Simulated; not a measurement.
## InGaN₂: geometry relaxation (part 1 of 2)

System: InGaN₂ (P3m1, 4 atoms in the cell).
Method: DFT LDA, scalar-relativistic, plane waves, PAW, PAW set soft_1, no spin polarisation.

The structure derives from a Materials Project entry.

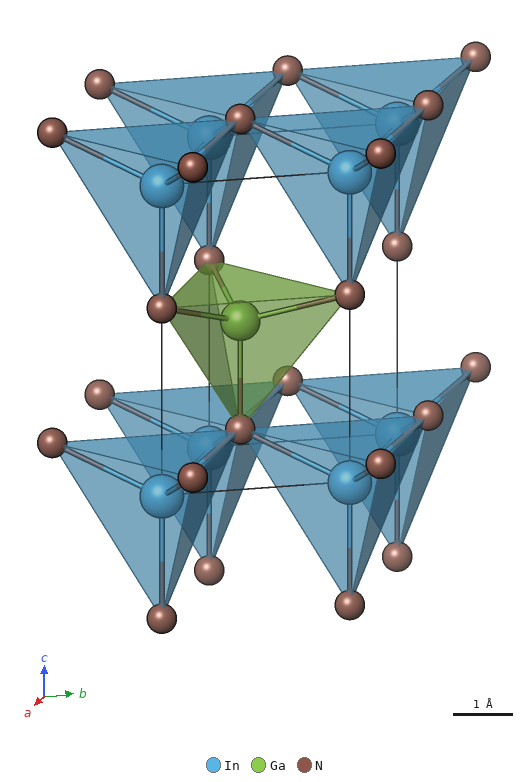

The input geometry (polyhedral view of the cell of the calculation, seen slightly off an axis; polyhedra are completed across the faces of the cell).

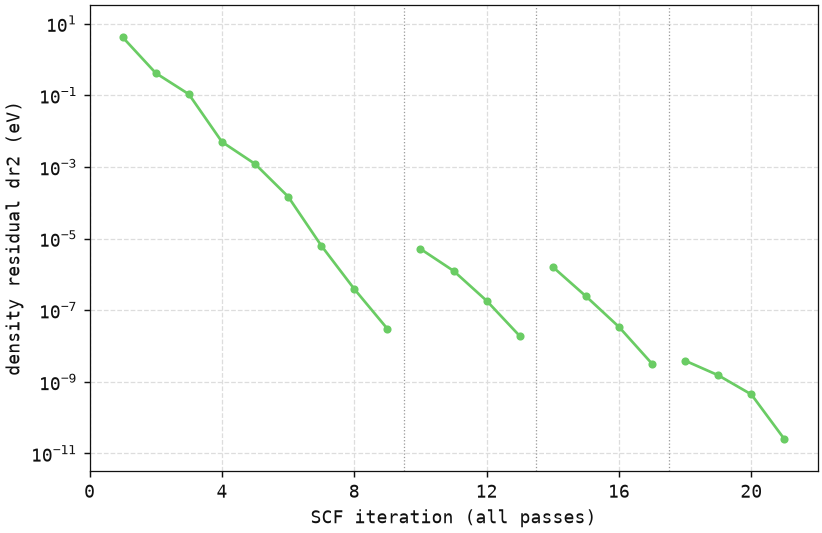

Convergence of the self-consistent field: density residual dr2 against the SCF iteration. The dotted lines part the SCF passes of the relaxation: geometry steps, rejected trials and re-solves on a re-selected basis. The passes take 9, 4, 4 and 4 iterations.

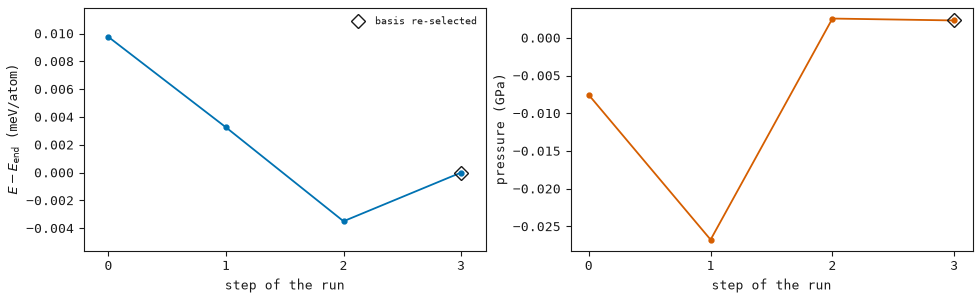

Progress of the relaxation, step by step (the first geometry is step 0 here and step 1 in the log). After 2 geometry steps the energy has fallen by next to nothing (0.0 meV per atom). Largest force component: 0.031 eV/Å at the start, 0.0043 eV/Å at the end. The pressure goes from −0.01 to 0.00 GPa. No atom moves by more than 0.005 Å relative to the cell. The space group stays P3m1 (No. 156). A last SCF at the same geometry on a re-selected plane-wave basis shifts the energy by +0.0 meV per atom. (Atoms are counted from 1 in the order of the input.)

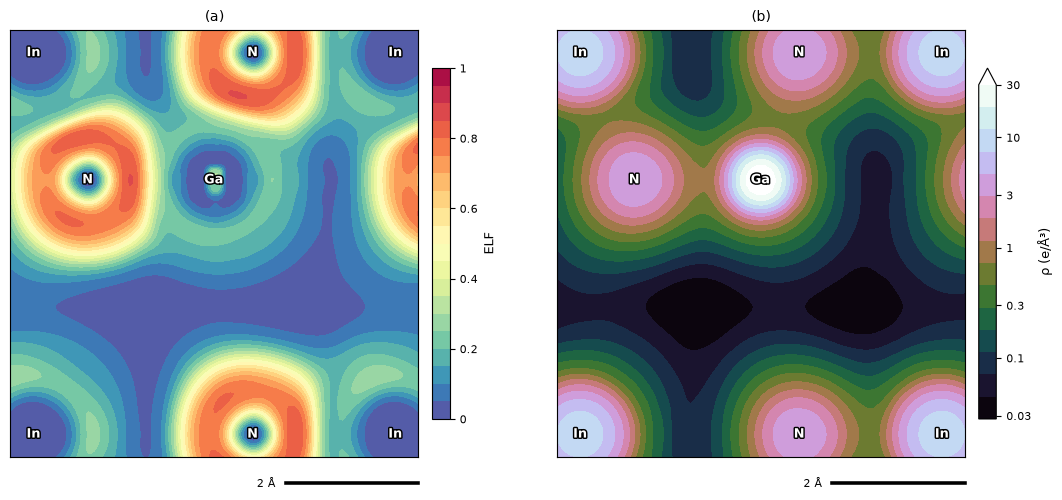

(a) ELF; (b) valence pseudo-density on the (110) plane of the conventional cell. Ga–N (1.91 Å): ρ is about 0.82 e/Å³ halfway; the ELF is about 0.50 at the midpoint. In–N (2.08 Å): the density is about 0.66 e/Å³ at the midpoint; the ELF is about 0.25 at the midpoint. Ga–N (2.00 Å): the density is about 0.67 e/Å³ at the midpoint; the ELF is about 0.45 at the midpoint. In–N (2.15 Å): ρ at the midpoint is about 0.58 e/Å³; the ELF is about 0.25 at the midpoint. Away from the nuclei the density in this plane falls to 0.03 e/Å³ at its lowest. Core electrons are frozen (PAW), so the fields are smoothed inside the atomic spheres.

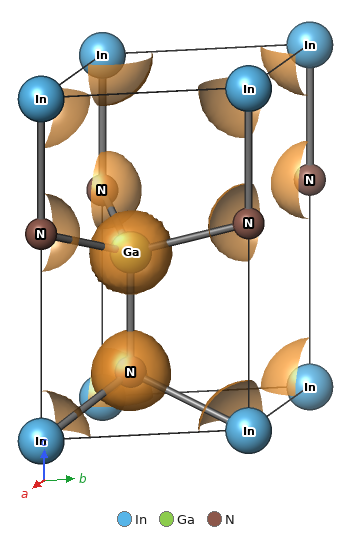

Isosurface of the valence charge density (pseudo) at 1.5 e/Å³ (orange), seen slightly off an axis. Sticks mark near contacts. The outline is the cell set on symmetry axes. At this value the density breaks into separate islands; it holds about 60 % of the electrons treated as valence (semicore included). It is pinched off along the Ga–N (1.91 Å), In–N (2.08 Å), Ga–N (2.00 Å) and In–N (2.15 Å) contacts. On the grid the lowest density along these lines, outside the cores, is 0.78 e/Å³ (Ga–N, 1.91 Å), 0.66 e/Å³ (In–N, 2.08 Å), 0.64 e/Å³ (Ga–N, 2.00 Å) and 0.58 e/Å³ (In–N, 2.15 Å).

The input and output of the run follow.

**Input file**
```yaml
crystal:
  lattice:
    - [3.3208170981, 0.0, 0.0]
    - [-1.660408549, 2.8759119683, 0.0]
    - [0.0, 0.0, 5.4508324501]
  atoms:
    - { symbol: In, position: [0.0, 0.0, 0.9968214824] }
    - { symbol: Ga, position: [0.6666666667, 0.3333333333, 0.4960400241] }
    - { symbol: "N", position: [0.6666666667, 0.3333333333, 0.1462143255] }
    - { symbol: "N", position: [0.0, 0.0, 0.6025231681] }
basis:
  ecutwfc: 420
kpoints:
  mp_grid: { grid: [12, 12, 8] }
hamiltonian:
  xc: lda
  pseudopotentials: { kind: paw, paw: { folder: soft_1 } }
scf:
  occupations: { method: gaussian, width: 0.02 }
output:
  forces: true
  stress: true
  eigenvalues: true
  write_density: true
  write_potential: true
  elf: true
  volumetric_format: npy
relax:
  adjacent_minimum: "off"
  f_tol: 0.005
  max_steps: 80
  cell: { stress_tol: 0.05 }
```

Command:
```bash
dft run input.yaml --threads 4 --pin off --max-ram 8192MiB --backend cpu --events-out ev --progress --plain --runs-dir out
```

**What the program printed**
```
Warning: [file] the record states the generating functional pbe (its physics header spells it `PBE`), which answers neither for hamiltonian.xc's functional nor for the lda family's — results may be inconsistent (PPs are generated against a specific XC)
Warning: [file] the record states the generating functional pbe (its physics header spells it `PBE`), which answers neither for hamiltonian.xc's functional nor for the lda family's — results may be inconsistent (PPs are generated against a specific XC)
Warning: [file] the record states the generating functional pbe (its physics header spells it `PBE`), which answers neither for hamiltonian.xc's functional nor for the lda family's — results may be inconsistent (PPs are generated against a specific XC)
Engine: dft, aarch64-unknown-linux-gnu
Pseudopotentials: kind: paw
Pseudopotential: In, paw, valence charge 13, recommended cutoff 420 eV (normal), [file]
Pseudopotential: Ga, paw, valence charge 13, recommended cutoff 420 eV (normal), [file]
Pseudopotential: N, paw, valence charge 5, recommended cutoff 420 eV (normal), [file]
Functional definition: SPW92
  exchange = slater_x
  correlation = pw_c
Crystal: 4 atoms, lattice volume = 52.058 Å³
Basis set: ecut = 420 eV, 1039 PW (Γ)
Bands: 22, of which v1, the nominal top of the filled ones, is band 18 counted from 1 (17 counted from 0)
Symmetry: 6 space group operations
Space group: P3m1 (ITA 156), of the structure as read, at distance tolerance 3.7e-5 Å
k-points: 131 of 1152 (time reversal used)
Non-local potential: In, projectors of the file, l = 0: 2, l = 1: 2, l = 2: 2, l = 3: 1
Non-local potential: Ga, projectors of the file, l = 0: 2, l = 1: 2, l = 2: 3, l = 3: 1
Non-local potential: N, projectors of the file, l = 0: 2, l = 1: 2, l = 2: 1
PAW form: soft (Blöchl's): semilocal exchange-correlation on the pseudo side does not see the compensation charge
PAW frozen core: In, regenerated for the run's functional, and the local potential with it (the file was generated under x = pbe(κ = 0.804, μ = 0.2195149727645171), c = pbe(β = 0.06672455060314922))
PAW frozen core: Ga, regenerated for the run's functional, and the local potential with it (the file was generated under x = pbe(κ = 0.804, μ = 0.2195149727645171), c = pbe(β = 0.06672455060314922))
PAW frozen core: N, regenerated for the run's functional, and the local potential with it (the file was generated under x = pbe(κ = 0.804, μ = 0.2195149727645171), c = pbe(β = 0.06672455060314922))
PAW one-centre angular grid: In, 590 points (default); XC on 64 Gauss nodes
PAW one-centre angular grid: Ga, 590 points (default); XC on 64 Gauss nodes
PAW one-centre angular grid: N, 110 points (default); XC on 64 Gauss nodes
Initial density: superposition of atomic densities (chi_scale 0.1, normalization cell, long waves kept (reshape's long-wave potential 0.07 eV rms))
Initial wavefunctions: pseudopotential atomic-orbital guess
Functional: x = slater, c = lda
SCF iter   1: F=—  HF=-9914.041498 eV  |F-HF|=—  |Δ(HF+E_count)|=         —  Δρ=8.53e-2  dr2=4.16e0  ethr=3.10e-3  ⟨swp⟩=5.3  Hψ=12792  notcnv=0
preconditioner: auto → Resta (q_TF=auto, 2.566 Å⁻¹)  ε∞=4.8  [insulator: Δε(μ)=1.453 eV  Ē_g=15.854 eV  σ=0.020 eV  W_gap=1.00  n_scr=22 (ndim 8)  ℏωp=30.9 eV  f_vac=0.000  D(μ)=0.00/eV (n_scr^D=0)  ε∞_Penn≈4.8]
SCF iter   2: F=—  HF=-9913.018333 eV  |F-HF|=—  |Δ(HF+E_count)|=    1.02e0  Δρ=3.74e-2  dr2=4.16e-1  ethr=3.10e-3  ⟨swp⟩=2.6  Hψ=6864  notcnv=0
SCF iter   3: F=—  HF=-9912.922748 eV  |F-HF|=—  |Δ(HF+E_count)|=   9.56e-2  Δρ=1.58e-2  dr2=1.07e-1  ethr=1.16e-3  ⟨swp⟩=2.0  Hψ=3415  notcnv=0
SCF iter   4: F=—  HF=-9912.890259 eV  |F-HF|=—  |Δ(HF+E_count)|=   3.25e-2  Δρ=2.89e-3  dr2=4.99e-3  ethr=2.97e-4  ⟨swp⟩=2.9  Hψ=5333  notcnv=0
SCF iter   5: F=—  HF=-9912.888789 eV  |F-HF|=—  |Δ(HF+E_count)|=   1.47e-3  Δρ=1.85e-3  dr2=1.21e-3  ethr=1.38e-5  ⟨swp⟩=2.0  Hψ=5723  notcnv=0
SCF iter   6: F=—  HF=-9912.888903 eV  |F-HF|=—  |Δ(HF+E_count)|=   1.14e-4  Δρ=5.59e-4  dr2=1.48e-4  ethr=3.37e-6  ⟨swp⟩=2.3  Hψ=4918  notcnv=0
SCF iter   7: F=—  HF=-9912.888882 eV  |F-HF|=—  |Δ(HF+E_count)|=   2.06e-5  Δρ=1.11e-4  dr2=6.37e-6  ethr=4.11e-7  ⟨swp⟩=2.6  Hψ=5709  notcnv=0
SCF iter   8: F=—  HF=-9912.888881 eV  |F-HF|=—  |Δ(HF+E_count)|=   1.00e-6  Δρ=3.08e-5  dr2=3.89e-7  ethr=1.77e-8  ⟨swp⟩=2.5  Hψ=5337  notcnv=0
SCF iter   9: F=-9912.888881 eV  HF=-9912.888881 eV  |F-HF|=1.31e-8  |Δ(HF+E_count)|=   1.03e-7  Δρ=8.29e-6  dr2=3.02e-8  ethr=2.78e-10  ⟨swp⟩=8.4  Hψ=20339  notcnv=0
SCF 1 converged in 9 iterations: F = -9912.888881 eV  dr2 = 3.02e-8
  greatest PAW one-centre occupation: 0.996 electrons in one spin orbital (limit 2), on the Ga atom at site 1 (counted from 0), in its partial waves of l = 2
relax step   1: F+E_penalty+E_count = -9912.88888136 eV  Δ(F+E_penalty+E_count) = +0.000e0 eV  max|allowed force component| = 3.064e-2 eV/Å  Δτ_max = 0.0000 Å  P = -0.008 GPa  Ω = 52.058 Å³  (9 SCF iters, dr2 threshold 1.00e-7 eV, accepted)
Crystal: 4 atoms, lattice volume = 52.060 Å³
Initial density: handed on by an earlier stage of this run
Initial wavefunctions: those handed on with the density
iter 1 solved again at ethr=1.38e-8 eV; its pass at ethr=3.10e-3 eV (dr2=4.97e-6 eV) is discarded
```

The LDA cell relaxation behind this (4 atoms in its input) needed 13 s on 4 threads of Arm Neoverse V2, with a peak memory of 0.51 GiB. The host was shared, so the time is rough. The program was a development build.
